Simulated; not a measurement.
# Bands of WSe₂ along high-symmetry lines

WSe₂ in the hexagonal space group P6₃/mmc; a = 3.290 Å and c = 12.970 Å. These bands were computed with PBE (a plane-wave cutoff of 420 eV and 12 × 12 × 2 k-points). Dots are the computed points. Zero is the top of the valence band.

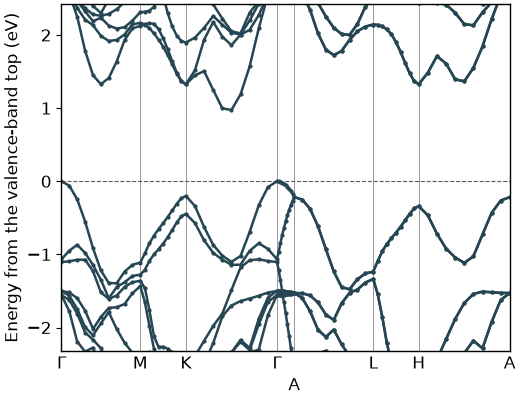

## Exercises

1. Where on the path does the valence band peak?
2. Where is the bottom of the conduction band?
3. Is the gap on this path direct, and how large is it?

## Answers

1. At Γ.
2. Between K and Γ (about 50 % of the way from K).
3. Indirect, 0.97 eV; the smallest vertical gap is 1.53 eV.

Gaps from PBE tend to fall short of measured ones, often by a third or more. No spin–orbit coupling is included, which for W changes the bands noticeably.

Run time: 14 s on 1 × NVIDIA H100 80GB HBM3 (shared by up to 6 runs) with 3 threads of AMD EPYC 7R13 (Zen 3), shared host (SCF and bands, PBE, WSe2, 6 atoms, k-mesh 12×12×2, cutoff 420 eV).
